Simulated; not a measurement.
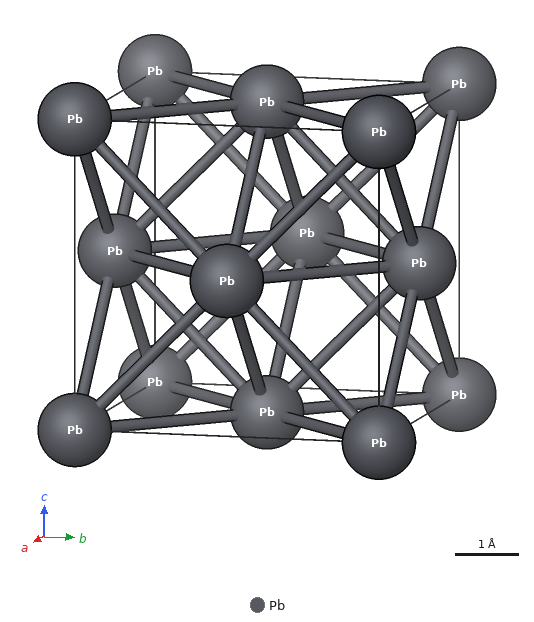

The structure (ball-and-stick view of the cell 4 times as large as that of the calculation, set on its symmetry axes, seen slightly off an axis). Near neighbours in the crystal (not all of them lie inside the picture): Pb has 12 Pb at 3.57 Å.

# Pb: single-point calculation

- system: Pb (Fm-3m, 1 atom in the cell)
- method: DFT, PBEsol, all-electron LAPW, scalar-relativistic, no spin polarisation

The structure derives from a Materials Project entry. Its volume is 1.04 times that of the source entry. It belongs to a series of runs on one base structure; here: functional pbesol, volume scaled by 1.04.

## Log
```
LAPW: plane waves up to 6.190 Å⁻¹, error target 1.0e-3 eV per atom; small_component_spin mean_spin; Pb in spheres of 1.787 Å, 36 of its electrons in bands, Dirac shells [] (how accurate: hamiltonian.pseudopotentials.lapw.basis_error, Limitations)
Engine: dft, aarch64-unknown-linux-gnu
Pseudopotentials: kind: all_electron
Pseudopotential: Pb, LAPW, valence charge 36, lapw/all_electron/scalar/gaussian/Pb, Koelling and Harmon's equation, gaussian nucleus
Functional definition: PBEsol
  exchange = pbesol_x
  correlation = pbesol_c
Crystal: 1 atoms, lattice volume = 32.296 Å³
Basis set: ecut = 145.9920454493842 eV, 137 PW (Γ), exchange–correlation at level 2
Bands: 22, of which v1, the nominal top of the filled ones, is band 18 counted from 1 (17 counted from 0)
Symmetry: 48 space group operations
Space group: Fm-3m (ITA 225), of the structure as read, at distance tolerance 3.2e-5 Å
k-points: 84 of 2197
Non-local potential: Pb, projectors of the file, none
Initial density: superposition of atomic densities (chi_scale 0.1, normalization cell)
Initial wavefunctions: plane waves of lowest kinetic energy (no species holds an atomic orbital)
Functional: x = pbesol(κ = 0.804, μ = 0.12345679012345678), c = pbesol(β = 0.046)
iter 1 solved again at ethr=8.12e-6 eV; its pass at ethr=1.00e-1 eV (dr2=2.92e-3 eV) is discarded
SCF iter   1: F=—  HF=-567915.153904 eV  |F-HF|=—  |Δ(HF+E_count)|=         —  Δρ=3.41e-3  dr2=2.95e-3  ethr=8.12e-6  ⟨swp⟩=3.8  Hψ=12320  notcnv=0
preconditioner: auto → Kerker (q_TF=auto, 2.778 Å⁻¹)  [metal: Δε(μ)=0.082 eV  Ē_g=19.375 eV  σ=0.050 eV  W_gap=0.35  n_scr=14 (ndim 8)  ℏωp=24.4 eV  f_vac=0.042  D(μ)=0.72/eV (n_scr^D=0)]
SCF iter   2: F=—  HF=-567915.141739 eV  |F-HF|=—  |Δ(HF+E_count)|=   1.22e-2  Δρ=2.07e-3  dr2=1.33e-3  ethr=8.12e-6  ⟨swp⟩=2.0  Hψ=5467  notcnv=0
SCF iter   3: F=—  HF=-567915.141068 eV  |F-HF|=—  |Δ(HF+E_count)|=   6.71e-4  Δρ=1.32e-3  dr2=6.38e-4  ethr=3.68e-6  ⟨swp⟩=2.0  Hψ=5461  notcnv=0
SCF iter   4: F=—  HF=-567915.141025 eV  |F-HF|=—  |Δ(HF+E_count)|=   4.27e-5  Δρ=7.27e-4  dr2=2.27e-4  ethr=1.77e-6  ⟨swp⟩=2.0  Hψ=5461  notcnv=0
SCF iter   5: F=—  HF=-567915.141077 eV  |F-HF|=—  |Δ(HF+E_count)|=   5.17e-5  Δρ=3.06e-4  dr2=4.49e-5  ethr=6.30e-7  ⟨swp⟩=2.0  Hψ=5458  notcnv=0
iter 6 solved again at ethr=3.73e-9 eV; its pass at ethr=1.25e-7 eV (dr2=1.34e-6 eV) is discarded
SCF iter   6: F=—  HF=-567915.141085 eV  |F-HF|=—  |Δ(HF+E_count)|=   8.28e-6  Δρ=6.27e-5  dr2=1.34e-6  ethr=3.73e-9  ⟨swp⟩=2.0  Hψ=9242  notcnv=0
SCF iter   7: F=—  HF=-567915.141086 eV  |F-HF|=—  |Δ(HF+E_count)|=   1.35e-7  Δρ=1.87e-5  dr2=1.46e-7  ethr=3.72e-9  ⟨swp⟩=2.0  Hψ=5461  notcnv=0
SCF iter   8: F=-567915.141086 eV  HF=-567915.141086 eV  |F-HF|=1.75e-9  |Δ(HF+E_count)|=   1.01e-8  Δρ=5.07e-6  dr2=1.32e-8  ethr=4.07e-10  ⟨swp⟩=2.0  Hψ=5461  notcnv=0
SCF 1 converged in 8 iterations: F = -567915.141086 eV  dr2 = 1.32e-8
```

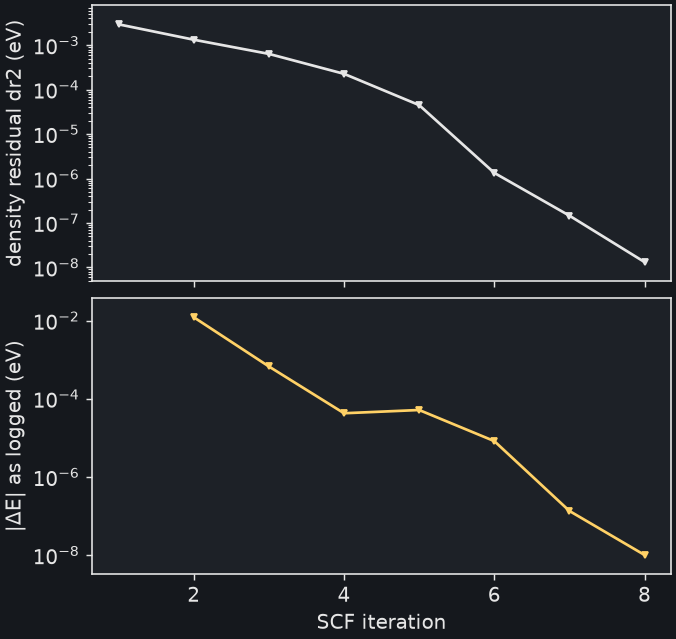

Convergence of the self-consistent field: density residual dr2 and size of the energy change against the SCF iteration. The residual falls at every step.

```
SCF converged after 8 iterations
Free energy (F): -567915.141086 eV
Harris-Foulkes:  -567915.141086 eV  (|F-HF|=1.75e-9)
Internal energy: -567915.135446 eV  (E = F + TS)
E sigma→0 (E₀):  -567915.138266 eV
Entropy (-TS):   -0.005639 eV (-5.639 meV/atom)
Fermi energy:    14.324501 eV
--- Per-component energies (eV) ---
  E_band       = -2243.331488
  E_kinetic    = 654730.230320
  E_xc         = -10427.205146
  E_electrostatic = -1212218.160620  (all electrons and nuclei)
  E_smearing   = -0.005639  (= −TS)
  E_closure    = 0.000000  (closes the sum)
  E_atoms      = -567911.178656  (free atoms, spherical and without spin; not in F)
  Σ components = -567915.141086   (vs F -567915.141086, Δ=0.00e0)
  Basis errors (estimates in eV, not in F): energy 2.0e-4 per atom: plane waves 2.0e-4 (1.0e-4 summed), levels above the bands 3.0e-95, relativity 1.5e-8, radial functions 2.6e-6, core shells 4.7e-10; eigenvalues (radial functions only) 1.7e-5; not estimated: angular momenta, meshes, grids; target (lapw.basis_error) 1.0e-3; muffin-tin radii Pb 1.787 Å
--- Forces (eV/Å), atoms counted from 1 ---
  atom   1  Pb    -0.00000000    -0.00000000     0.00000000
  max |Σ_I F_I| component: 3.29e-32 eV/Å
--- Stress (GPa, compression-positive) ---
       -2.844978      -0.000000       0.000000
       -0.000000      -2.844978      -0.000000
        0.000000      -0.000000      -2.844978
  P = ⅓ Tr σ = -2.8450 GPa (-28.450 kbar)
--- Band table (eV; the first three rows and the last of 84) ---
  k-point 0: bands = ["-125.3200", "-114.3774", "-114.3774", "-114.3774", "-114.3772", "-114.3772", "-114.3772", "-114.3770", "-67.0995", "-67.0995", "-67.0995", "-2.6757", "-2.6757", "-2.6757", "-2.5594", "-2.5594", "2.9437", "21.2164", "21.2164", "21.2164", "23.9851", "24.8235"]
  k-point 1: bands = ["-125.3200", "-114.3774", "-114.3774", "-114.3774", "-114.3772", "-114.3772", "-114.3772", "-114.3770", "-67.0996", "-67.0995", "-67.0995", "-2.6756", "-2.6685", "-2.6685", "-2.5597", "-2.5597", "3.0503", "19.9440", "21.0840", "21.0840", "23.6705", "25.4788"]
  k-point 2: bands = ["-125.3200", "-114.3774", "-114.3774", "-114.3774", "-114.3772", "-114.3772", "-114.3772", "-114.3770", "-67.0999", "-67.0996", "-67.0996", "-2.6761", "-2.6532", "-2.6532", "-2.5561", "-2.5561", "3.3696", "17.7176", "20.7549", "20.7549", "23.2816", "26.5362"]
  k-point 83: bands = ["-125.3200", "-114.3774", "-114.3774", "-114.3774", "-114.3772", "-114.3772", "-114.3772", "-114.3770", "-67.1011", "-67.1009", "-67.1004", "-2.6642", "-2.6453", "-2.5967", "-2.5167", "-2.4218", "7.5064", "12.7062", "13.3336", "14.8509", "24.3390", "25.5360"]
```

The run was set up as follows.

## Input
```yaml
crystal:
  lattice:
    - [0.0, 2.5275842286, 2.5275842286]
    - [2.5275842286, 0.0, 2.5275842286]
    - [2.5275842286, 2.5275842286, 0.0]
  atoms:
    - { symbol: Pb, position: [0.0, 0.0, 0.0] }
kpoints:
  mp_grid: { grid: [13, 13, 13] }
scf:
  occupations: { method: fermi_dirac, width: 0.05 }
hamiltonian:
  xc: pbesol
  pseudopotentials: { kind: all_electron, lapw: { basis_error: 0.001 } }
output:
  forces: true
  stress: true
  eigenvalues: true
```

Command:
```bash
dft run input.yaml --threads 1 --pin off --max-ram 2048MiB --backend cpu --events-out ev --progress --plain --runs-dir out
```

## Summary

| quantity | value |
| --- | --- |
| outcome | converged |
| space group (tolerance 0.01 Å) | Fm-3m (225) |
| electrons in bands (core shells apart) | 36 |
| free energy | −567915.1411 eV |
| Fermi energy | 14.325 eV |
| pressure | −2.84 GPa |
| largest force (length of the vector) | under 0.001 eV/Å |
| hardware | 1 thread of Arm Neoverse V1, 24 GiB of memory available, shared host |
| wall time | 8.1 s |
| peak memory | 0.28 GiB |

Spin–orbit coupling is left out, which matters for Pb.
